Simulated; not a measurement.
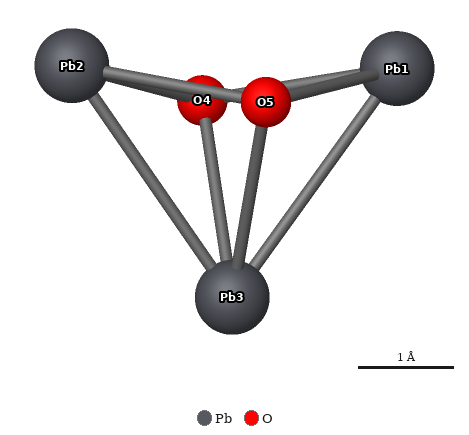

*The structure as given in the input (ball-and-stick view, seen at a tilt; atoms are numbered from 1 in the order of the input). Sticks mark near contacts.*

Bond lengths as drawn: O–Pb 2.25 to 2.47 Å and Pb–Pb 3.00 Å.

## Pb3O2: single-point calculation

The run: single-point calculation of Pb3O2. Method and program: UKS PBE0-D4/def2-TZVP.

The geometry comes from this level: PBE-D4/def2-SVP.

Log:
```
Functional definition: PBE0
  name "PBE0"
  cite "Adamo & Barone, J. Chem. Phys. 110, 6158 (1999) doi:10.1063/1.478522"
  cite "Perdew, Burke & Ernzerhof, Phys. Rev. Lett. 77, 3865 (1996) doi:10.1103/PhysRevLett.77.3865"
  parent pbe
  parameter a = 0.25
  parameter kappa = 0.804
  parameter beta = 0.06672455060314922
  exchange = (1 - a)*pbe_x(kappa = kappa, mu = beta*pi^2/3) + a*exact_x
  correlation = pbe_c(beta = beta)
these checks for a lower state are left out or cut short: starts
1592 factors; their error is unknown
mean field evaluation 1: about -19836.3868 eV, gradient 9.1e1 eV
mean field evaluation 2: about -19839.0478 eV, gradient 3.4e0 eV
mean field evaluation 4: about -19839.2708 eV, gradient 1.6e-1 eV
mean field evaluation 8: about -19839.2710 eV, gradient 2.1e-5 eV
mean field -19839.27095402 eV, -729.0797600195 hartree, gradient 2.1e-5 eV, S^2 0.000000; 0 other end points of the search recorded, 0 dependent functions left out
reference -19839.27098784 eV, -729.0797612621 hartree; 41, 41 occupied and 171, 171 virtual orbitals, 1592 factors
Total energy: -19839.50364130 eV, -729.0883111192 hartree
Checks for a lower state left out: starts
```

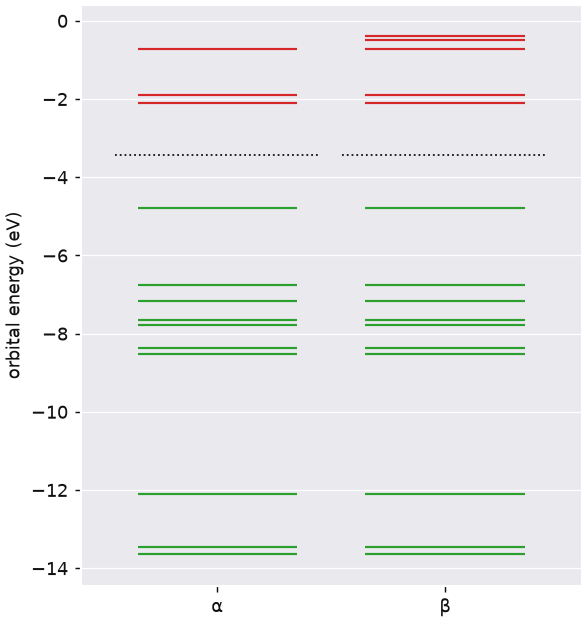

*Orbital energies near the frontier for α and β spins; the dotted line parts filled from empty levels, and levels within 0.02 eV of each other stand side by side.*

α: highest filled −4.80 eV, lowest empty −2.09 eV, 2.71 eV apart; β: highest filled −4.80 eV, lowest empty −2.09 eV, 2.71 eV apart.

The run was set up as follows.

The input:
```yaml
crystal:
  periodic: [false, false, false]
  atoms:
    - {symbol: Pb, position_ang: [-0.213280, 1.853099, 0.198213]}
    - {symbol: Pb, position_ang: [-1.009331, -1.563434, -0.236052]}
    - {symbol: Pb, position_ang: [1.745818, -0.413640, 0.053819]}
    - {symbol: O, position_ang: [-0.185185, 0.214051, -1.344209]}
    - {symbol: O, position_ang: [-0.338032, -0.090086, 1.328228]}
basis:
  gaussian: {orbitals: def2-TZVP, initial_orbitals: start.molden}
magnetization: {spin_polarized: true, initial_magnetization: 0}
hamiltonian: {xc: pbe0, dispersion: d4}
scf: {omitted_lower_state_checks: [starts]}
output: {orbitals: {seedname: orbitals}}
```

Launched with:
```bash
dft run in.yaml --threads 4 --pin off --events-out ev --progress --plain --max-ram 4787MiB
```

Summary:

```json
{"quantity": "outcome", "value": "converged"}
{"quantity": "total energy", "value": "−19839.5036 eV"}
{"quantity": "mean-field energy", "value": "−19839.2710 eV"}
{"quantity": "dispersion energy", "value": "−0.2327 eV"}
{"quantity": "SCF solution under orbital rotations", "value": "stable"}
{"quantity": "HOMO", "value": "−4.80 eV"}
{"quantity": "LUMO", "value": "−2.09 eV"}
{"quantity": "hardware", "value": "4 threads of Arm Neoverse V1, 23 GiB of memory available, shared host"}
{"quantity": "wall time", "value": "11 s (CPU time 42 s)"}
{"quantity": "peak memory", "value": "0.94 GiB"}
```
